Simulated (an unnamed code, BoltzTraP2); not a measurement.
# Strain and the band edges of BaC2

Wanted: volume and shear deformation potentials of BaC2, with elastic constants from the same runs. The cell was relaxed beforehand at this level; its volume lies 7.0 % under that of the starting entry.

Main program and level: unnamed code; DFT PBEsol, scalar-relativistic, plane waves, PAW.

### 1. Set-up

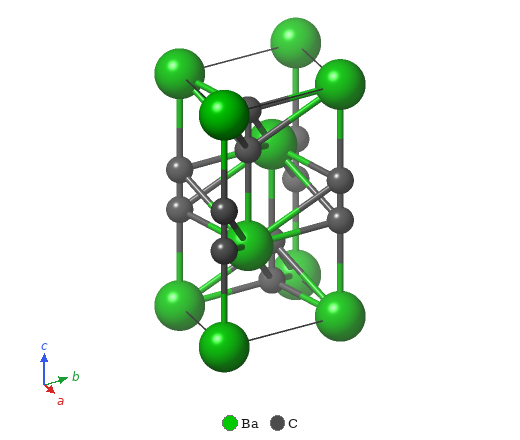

The cell as given, slightly off an axis (barium green, carbon dark grey). This picture shows the conventional cell, with its axes. Some periodic images of atoms are drawn too.

As a file:

```cif
data_structure
_symmetry_space_group_name_H-M 'P 1'
_symmetry_Int_Tables_number 1
_cell_length_a 3.8261
_cell_length_b 3.8261
_cell_length_c 3.8261
_cell_angle_alpha 83.290
_cell_angle_beta 83.290
_cell_angle_gamma 83.290
_cell_volume 54.94
loop_
_atom_site_label
_atom_site_type_symbol
_atom_site_fract_x
_atom_site_fract_y
_atom_site_fract_z
_atom_site_occupancy
Ba1 Ba 0.00000 0.00000 0.00000 1
C2 C 0.58594 0.58594 0.58594 1
C3 C 0.41406 0.41406 0.41406 1
```

### 2. Tight relaxation

The runs that follow take small differences, which need a base closer to rest than an ordinary relaxation gives.

Input file input.yaml:

```yaml
crystal:
  lattice:
    - [2.542510341, 1.4679190298, 2.4535676714]
    - [-2.542510341, 1.4679190298, 2.4535676714]
    - [0.0, -2.9358380595, 2.4535676714]
  atoms:
    - { symbol: Ba, position: [1.0, 0.0, 0.0] }
    - { symbol: C, position: [0.5859399432, 0.5859399432, 0.5859399432] }
    - { symbol: C, position: [0.4140600568, 0.4140600568, 0.4140600568] }
kpoints:
  mp_grid: { grid: [9, 9, 9] }
hamiltonian:
  xc: pbesol
scf:
  occupations: { method: fixed }
output:
  forces: true
  stress: true
  eigenvalues: true
relax:
  adjacent_minimum: "off"
  f_tol: 0.001
  max_steps: 60
  cell: { stress_tol: 0.01 }
```

Run with:

```
$ dft run input.yaml --threads 2 --pin off --max-ram 5120MiB --backend cpu --events-out ev --progress --plain --runs-dir out
```

Numbers of over 12 decimals in the logs are rounded to 6 here.

What it wrote:

```text
Engine: dft, aarch64-unknown-linux-gnu
Pseudopotentials: kind: paw
Pseudopotential: Ba, paw, valence charge 10, recommended cutoff 420 eV (normal), Ba.paw
Pseudopotential: C, paw, valence charge 4, recommended cutoff 420 eV (normal), C.paw
Functional definition: PBEsol
  exchange = pbesol_x
  correlation = pbesol_c
Crystal: 3 atoms, lattice volume = 54.943 Å³
[...]
F+E_penalty+E_count = -6355.44157190 eV   max|allowed force component| = 4.306e-4 eV/Å   (the final SCF, on the basis selected at the relaxed cell)
  cell:  # Å, volume = 54.9150 Å³
    - [2.541696, 1.467449, 2.453881]
    - [-2.541696, 1.467449, 2.453881]
    - [0, -2.934897, 2.453881]
  atoms:
    - { symbol: Ba, position: [1.0, 5.551115123125783e-17, 0.0] }
    - { symbol: C, position: [0.585928, 0.585928, 0.585928] }
    - { symbol: C, position: [0.414072, 0.414072, 0.414072] }
[key lines of the parts left out:]
SCF converged after 7 iterations
Free energy (F): -6355.441572 eV
Fermi energy:    7.574382 eV
P = ⅓ Tr σ = -0.0011 GPa (-0.011 kbar)
```

Wall time 7.7 s (2 threads of Arm Neoverse V2, shared host); peak memory 0.36 GiB; 15 s of CPU time.

Little changed from the start: no atom moved by 0.005 Å and no cell edge by 0.1 %.

This step gave:

| Quantity | Value |
| --- | --- |
| free energy | -6355.4416 eV |
| pressure | -0.001080 GPa |
| energy per atom | -2118.4805 eV |
| volume per atom | 18.31 Å³ |
| VBM k | 0.4444, 0.4444, -0.4444 |
| CBM k | 0, 0, 0 |
| gap on the ground-state mesh | 1.216 eV |
| direct gap on the ground-state mesh | 2.038 eV |

### 3. Curvature at the band edges

The curvature is taken from levels at small steps around each extremum, in 13 directions and at two step lengths.

Input file input.yaml:

```yaml
crystal:
  lattice:
    - [2.5416956291, 1.4674486557, 2.4538814768]
    - [-2.5416956291, 1.4674486557, 2.4538814768]
    - [0.0, -2.9348973113, 2.4538814769]
  atoms:
    - { symbol: Ba, position: [1.0, 0.0, 0.0] }
    - { symbol: C, position: [0.5859284659, 0.5859284659, 0.5859284659] }
    - { symbol: C, position: [0.4140715341, 0.4140715341, 0.4140715341] }
kpoints:
  mp_grid: { grid: [9, 9, 9] }
hamiltonian:
  xc: pbesol
scf:
  occupations: { method: gaussian, width: 0.01 }
  n_extra_bands: 9
output:
  eigenvalues: true
  eigenstates:
    kpoints:
      - [0.0, 0.0, 0.0]
      - [0.003236187, -0.003236187, 0.0]
      - [0.001868414, 0.001868414, -0.003736827]
      - [0.003124379, 0.003124379, 0.003124379]
      - [0.003609498, -0.000967162, -0.002642336]
      - [0.000967162, -0.003609498, 0.002642336]
      - [0.0044976, -7.9061e-05, 0.00220927]
      - [7.9061e-05, -0.0044976, -0.00220927]
      [... 98 more points cut here ...]
checkpoint:
  read: start.run
  write: ck
  compress: false
  write_wavefunctions: false
  write_every: 100000
```

What it wrote:

```text
Warning: checkpoint.read: basis.xc_grid differs: saved 2, current 1 (points along each axis for each point of the dense box; where the key is left out runs that use forces, runs that use the stress, dielectric runs by a finite field, finite-displacement phonons, runs of phonons.displacement_patterns under a GGA or a meta-GGA, phonons by method: dfpt, dielectric runs by the response, runs on support functions, runs on [...]
[...]
--- Band table (eV; the first three rows and the last of 85) ---
  k-point 0: bands = [... 5 lower, 5.1037, 5.4408, 6.7522, 6.7522, 8.7903, 8.7903, 12.8665, 12.8665, ... 5 higher]
  k-point 1: bands = [... 5 lower, 4.7380, 5.6037, 6.6723, 6.7231, 8.9045, 9.2572, 12.7691, 13.0168, ... 5 higher]
  k-point 2: bands = [... 5 lower, 4.1479, 5.7021, 6.4759, 6.7474, 9.2343, 10.3719, 12.4915, 13.3678, ... 5 higher]
  k-point 84: bands = [... 5 lower, 2.6300, 4.4204, 4.5037, 7.5744, 13.5442, 14.0523, 14.7141, 15.1061, ... 5 higher]
[key lines of the parts left out:]
SCF converged after 7 iterations
Free energy (F): -6355.441593 eV
Fermi energy:    8.182412 eV
```

Wall time 4.1 s (2 threads); peak memory 0.35 GiB; 7.8 s of CPU time.

This step gave:

```
gap                             : 1.182 eV
least direct gap at the extrema : 2.038 eV
```

Principal masses from central differences at 0.008 and 0.03 1/Å; none where several bands meet, where no mass tensor could be fitted or where the gap at the point is too small for a parabola. Band extrema:

| band | point | k1 | k2 | k3 | valleys in the zone | degeneracy | E - E_VBM (eV) | direct gap there (eV) | m1 (m_e) | m2 (m_e) | m3 (m_e) | DOS mass of one valley (m_e) | conductivity mass (m_e) | non-parabolicity (1/eV) |
| --- | --- | --- | --- | --- | --- | --- | --- | --- | --- | --- | --- | --- | --- | --- |
| conduction | Γ | 0 | 0 | 0 | 1 | 2 | 1.182 | 2.038 | - | - | - | - | - | - |
| valence | T | -0.5 | -0.5 | -0.5 | 1 | 1 | 0 | 6.6 | 0.479 | 5.36 | 5.37 | 2.4 | 1.22 | - |

The refined gap is 1.182 eV, 34 meV under the value on the ground-state mesh, which misses an extremum. Spin–orbit coupling is left out, and with these heavy atoms it can move the edges and change the masses.

### 4. Strained cell: uniform, +0.5 %

Uniform scaling of the cell gives the volume potentials and the stiffness against it.

The cell differs from the one that the last finished run ended in (a 3.826 → 3.845 Å, b 3.826 → 3.845 Å, c 3.826 → 3.845 Å).

Input file input.yaml:

```yaml
crystal:
  lattice:
    - [2.5544041072, 1.474785899, 2.4661508842]
    - [-2.5544041072, 1.474785899, 2.4661508842]
    - [0.0, -2.9495717979, 2.4661508843]
  atoms:
    - { symbol: Ba, position: [1.0, 0.0, 0.0] }
    - { symbol: C, position: [0.5859284659, 0.5859284659, 0.5859284659] }
    - { symbol: C, position: [0.4140715341, 0.4140715341, 0.4140715341] }
kpoints:
  mp_grid: { grid: [6, 6, 6] }
hamiltonian:
  xc: pbesol
scf:
  occupations: { method: gaussian, width: 0.01 }
  n_extra_bands: 7
output:
  forces: true
  stress: true
  eigenvalues: true
  eigenstates: { kpoints: [[0.0, 0.0, 0.0], [0.5, 0.5, 0.5]] }
  write_potential: true
  volumetric_format: npy
relax:
  adjacent_minimum: "off"
  f_tol: 0.002
  max_steps: 30
```

What it wrote:

```text
[...]
k-point 31: bands = [... 5 lower, 2.4140, 4.2268, 4.2268, 7.4367, 13.9953, 13.9953, 14.8843, 14.8843, ... 3 higher]
--- Relaxed structure (4 steps of the walk, 4 accepted, 0 SCFs on fresh bases) ---
  F+E_penalty+E_count = -6355.43942255 eV   max|allowed force component| = 1.028e-3 eV/Å
  atoms:
    - { symbol: Ba, position: [1.0, 5.551115123125783e-17, -5.551115123125783e-17] }
    - { symbol: C, position: [0.585543, 0.585543, 0.585543] }
    - { symbol: C, position: [0.414457, 0.414457, 0.414457] }
[key lines of the parts left out:]
SCF converged after 6 iterations
Free energy (F): -6355.439423 eV
Fermi energy:    8.050309 eV
P = ⅓ Tr σ = -0.7859 GPa (-7.859 kbar)
```

Elapsed: 3.6 s, on 2 threads; peak memory 0.33 GiB.

Relaxation path:

| step | energy less that of the first step (eV) | largest force component (eV/Å) |
| --- | --- | --- |
| 1 | 0.0000 | 0.4087 |
| 2 | -0.0011 | 0.0741 |
| 3 | -0.0012 | 0.0010 |
| 4 | -0.0012 | 0.0010 |

The run keeps the 12 symmetry operations that it works with, so distortions that break them were not tested.

From the run's Fermi level; bands 1 to 9 are filled. Levels at the listed points:

| k1 | k2 | k3 | band 7 (eV) | band 8 (eV) | band 9 (eV) | band 10 (eV) | band 11 (eV) | band 12 (eV) |
| --- | --- | --- | --- | --- | --- | --- | --- | --- |
| 0 | 0 | 0 | -2.763 | -1.471 | -1.471 | 0.6137 | 0.6137 | 4.621 |
| 0.5 | 0.5 | 0.5 | -3.824 | -3.824 | -0.6136 | 5.945 | 5.945 | 6.834 |

The pressure is -0.79 GPa.

The energy fell by 0.001 eV; the atoms end within 0.005 Å of the sites as typed.

### 5. Strained cell: uniform, -0.5 %

The same strain reversed: the difference of the two runs gives the linear term.

The cell differs from the one that the last finished run ended in (a 3.845 → 3.806 Å, b 3.845 → 3.806 Å, c 3.845 → 3.806 Å).

Changes to input.yaml since step 4:

```diff
@@ -2,5 +2,5 @@
   lattice:
-    - [2.5544041072, 1.474785899, 2.4661508842]
-    - [-2.5544041072, 1.474785899, 2.4661508842]
-    - [0.0, -2.9495717979, 2.4661508843]
+    - [2.528987151, 1.4601114124, 2.4416120695]
+    - [-2.528987151, 1.4601114124, 2.4416120695]
+    - [0.0, -2.9202228247, 2.4416120695]
   atoms:
```

What it wrote:

```text
[...]
Crystal: 3 atoms, lattice volume = 54.095 Å³
Basis set: ecut = 420 eV, 1071 PW (Γ), exchange–correlation on 54×54×54 points (8 copies of the dense FFT grid, shifted against one another)
Bands: 16, of which v1, the nominal top of the filled ones, is band 9 counted from 1 (8 counted from 0)
Symmetry: 12 space group operations
[...]
k-point 31: bands = [... 5 lower, 2.6296, 4.4442, 4.4442, 7.7847, 14.4256, 14.4256, 15.4319, 15.4319, ... 3 higher]
--- Relaxed structure (4 steps of the walk, 4 accepted, 0 SCFs on fresh bases) ---
  F+E_penalty+E_count = -6355.43925353 eV   max|allowed force component| = 8.000e-4 eV/Å
  atoms:
    - { symbol: Ba, position: [1.0, 0.0, 0.0] }
    - { symbol: C, position: [0.586311, 0.586311, 0.586311] }
    - { symbol: C, position: [0.413689, 0.413689, 0.413689] }
[key lines of the parts left out:]
SCF converged after 6 iterations
Free energy (F): -6355.439254 eV
Fermi energy:    8.351684 eV
P = ⅓ Tr σ = 0.8509 GPa (8.509 kbar)
```

Run time: 3.7 s. Hardware: 2 threads; peak memory 0.32 GiB; 6.9 s of CPU time.

Relaxation path:

| step | energy less that of the first step (eV) | largest force component (eV/Å) |
| --- | --- | --- |
| 1 | 0.0000 | 0.4216 |
| 2 | -0.0011 | 0.0701 |
| 3 | -0.0012 | 0.0008 |
| 4 | -0.0012 | 0.0008 |

Forces are held to the 12 operations that the run works with; a distortion that breaks them can't arise in this run.

From the run's Fermi level; bands 1 to 9 are filled. Levels at the listed points:

| k1 | k2 | k3 | band 7 (eV) | band 8 (eV) | band 9 (eV) | band 10 (eV) | band 11 (eV) | band 12 (eV) |
| --- | --- | --- | --- | --- | --- | --- | --- | --- |
| 0 | 0 | 0 | -2.753 | -1.422 | -1.422 | 0.5671 | 0.5671 | 4.713 |
| 0.5 | 0.5 | 0.5 | -3.908 | -3.908 | -0.567 | 6.074 | 6.074 | 7.08 |

The pressure is 0.85 GPa.

### 6. Strained cell: along x, +0.5 %

A stretch along x gives the potentials and stresses for that axis.

The cell differs from the one that the last finished run ended in (a 3.806 → 3.834 Å, b 3.806 → 3.834 Å, c 3.806 → 3.826 Å, γ 83.3 → 83.6°).

Changes to input.yaml since step 5:

```diff
@@ -2,5 +2,5 @@
   lattice:
-    - [2.528987151, 1.4601114124, 2.4416120695]
-    - [-2.528987151, 1.4601114124, 2.4416120695]
-    - [0.0, -2.9202228247, 2.4416120695]
+    - [2.5544041072, 1.4674486557, 2.4538814768]
+    - [-2.5544041072, 1.4674486557, 2.4538814768]
+    - [0.0, -2.9348973113, 2.4538814769]
   atoms:
```

What it wrote:

```text
[...]
Crystal: 3 atoms, lattice volume = 55.190 Å³
Basis set: ecut = 420 eV, 1083 PW (Γ), exchange–correlation on 54×54×54 points (8 copies of the dense FFT grid, shifted against one another)
Bands: 16, of which v1, the nominal top of the filled ones, is band 9 counted from 1 (8 counted from 0)
Symmetry: 4 space group operations
[...]
k-point 67: bands = [... 5 lower, 2.4858, 4.2987, 4.2991, 7.5523, 14.1180, 14.1402, 15.0245, 15.0789, ... 3 higher]
--- Relaxed structure (3 steps of the walk, 2 accepted, 0 SCFs on fresh bases) ---
  F+E_penalty+E_count = -6355.44106235 eV   max|allowed force component| = 1.842e-3 eV/Å
  atoms:
    - { symbol: Ba, position: [1.0, 1.1102230246251565e-16, 5.551115123125783e-17] }
    - { symbol: C, position: [0.586022, 0.586022, 0.585761] }
    - { symbol: C, position: [0.413978, 0.413978, 0.414239] }
[key lines of the parts left out:]
SCF converged after 6 iterations
Free energy (F): -6355.441062 eV
Fermi energy:    8.146156 eV
P = ⅓ Tr σ = -0.2388 GPa (-2.388 kbar)
```

Wall time 5.7 s (2 threads); peak memory 0.35 GiB; 11 s of CPU time.

No atom moved by 0.005 Å in the relaxation.

From the run's Fermi level; bands 1 to 9 are filled. Levels at the listed points:

| k1 | k2 | k3 | band 7 (eV) | band 8 (eV) | band 9 (eV) | band 10 (eV) | band 11 (eV) | band 12 (eV) |
| --- | --- | --- | --- | --- | --- | --- | --- | --- |
| 0 | 0 | 0 | -2.757 | -1.458 | -1.445 | 0.5939 | 0.6028 | 4.668 |
| 0.5 | 0.5 | 0.5 | -3.848 | -3.847 | -0.5939 | 5.972 | 5.994 | 6.878 |

### 7. Strained cell: along x, -0.5 %

The same strain reversed: the difference of the two runs gives the linear term.

The cell differs from the one that the last finished run ended in (a 3.834 → 3.817 Å, b 3.834 → 3.817 Å, γ 83.6 → 83.0°).

Changes to input.yaml since step 6:

```diff
@@ -2,4 +2,4 @@
   lattice:
-    - [2.5544041072, 1.4674486557, 2.4538814768]
-    - [-2.5544041072, 1.4674486557, 2.4538814768]
+    - [2.528987151, 1.4674486557, 2.4538814768]
+    - [-2.528987151, 1.4674486557, 2.4538814768]
     - [0.0, -2.9348973113, 2.4538814769]
```

What it wrote:

```text
[...]
Crystal: 3 atoms, lattice volume = 54.640 Å³
Basis set: ecut = 420 eV, 1079 PW (Γ), exchange–correlation on 54×54×54 points (8 copies of the dense FFT grid, shifted against one another)
Bands: 16, of which v1, the nominal top of the filled ones, is band 9 counted from 1 (8 counted from 0)
Symmetry: 4 space group operations
[...]
k-point 67: bands = [... 5 lower, 2.5560, 4.3701, 4.3707, 7.6650, 14.2766, 14.2991, 15.2295, 15.2799, ... 3 higher]
--- Relaxed structure (4 steps of the walk, 3 accepted, 0 SCFs on fresh bases) ---
  F+E_penalty+E_count = -6355.44107345 eV   max|allowed force component| = 2.635e-4 eV/Å
  atoms:
    - { symbol: Ba, position: [1.0, 5.551115123125783e-17, -5.551115123125783e-17] }
    - { symbol: C, position: [0.585844, 0.585844, 0.586061] }
    - { symbol: C, position: [0.414156, 0.414156, 0.413939] }
[key lines of the parts left out:]
SCF converged after 6 iterations
Free energy (F): -6355.441073 eV
Fermi energy:    8.248675 eV
P = ⅓ Tr σ = 0.2555 GPa (2.555 kbar)
```

It took 7.4 s on 2 threads; peak memory 0.35 GiB; 14 s of CPU time.

Hardly anything moved in the relaxation; the energy changed by under 0.2 meV an atom.

From the run's Fermi level; bands 1 to 9 are filled. Levels at the listed points:

| k1 | k2 | k3 | band 7 (eV) | band 8 (eV) | band 9 (eV) | band 10 (eV) | band 11 (eV) | band 12 (eV) |
| --- | --- | --- | --- | --- | --- | --- | --- | --- |
| 0 | 0 | 0 | -2.756 | -1.444 | -1.432 | 0.5837 | 0.5925 | 4.658 |
| 0.5 | 0.5 | 0.5 | -3.879 | -3.878 | -0.5837 | 6.028 | 6.05 | 6.981 |

### 8. Strained cell: along z, +0.5 %

A stretch along z gives the potentials and stresses for that axis.

The cell differs from the one that the last finished run ended in (a 3.817 → 3.833 Å, b 3.817 → 3.833 Å, c 3.826 → 3.833 Å).

Changes to input.yaml since step 7:

```diff
@@ -2,5 +2,5 @@
   lattice:
-    - [2.528987151, 1.4674486557, 2.4538814768]
-    - [-2.528987151, 1.4674486557, 2.4538814768]
-    - [0.0, -2.9348973113, 2.4538814769]
+    - [2.5416956291, 1.4674486557, 2.4661508842]
+    - [-2.5416956291, 1.4674486557, 2.4661508842]
+    - [0.0, -2.9348973113, 2.4661508843]
   atoms:
```

What it wrote:

```text
[...]
Crystal: 3 atoms, lattice volume = 55.190 Å³
Basis set: ecut = 420 eV, 1095 PW (Γ), exchange–correlation on 54×54×54 points (8 copies of the dense FFT grid, shifted against one another)
Bands: 16, of which v1, the nominal top of the filled ones, is band 9 counted from 1 (8 counted from 0)
Symmetry: 12 space group operations
[...]
k-point 31: bands = [... 5 lower, 2.4834, 4.2974, 4.2974, 7.5480, 14.1525, 14.1525, 15.0629, 15.0886, ... 3 higher]
--- Relaxed structure (4 steps of the walk, 4 accepted, 0 SCFs on fresh bases) ---
  F+E_penalty+E_count = -6355.44086918 eV   max|allowed force component| = 1.127e-3 eV/Å
  atoms:
    - { symbol: Ba, position: [1.0, 0.0, -5.551115123125783e-17] }
    - { symbol: C, position: [0.585523, 0.585523, 0.585523] }
    - { symbol: C, position: [0.414477, 0.414477, 0.414477] }
[key lines of the parts left out:]
SCF converged after 6 iterations
Free energy (F): -6355.440869 eV
Fermi energy:    8.151756 eV
P = ⅓ Tr σ = -0.3102 GPa (-3.102 kbar)
```

Wall time 3.6 s (2 threads); peak memory 0.33 GiB; 6.8 s of CPU time.

[end of part 1 of 2]

[Launcher and loader lines and one remark on files are left out of these logs.]

[Logs are printed without paths, hosts, clocks, repeated set-up lines and the standing remarks that a program may print on its own settings, such as how far it seeks lower states.]

[Hosts, paths, dates, database ids (printed as entryN), source tags and the programs' standing remarks are cut or masked in the printed files.]
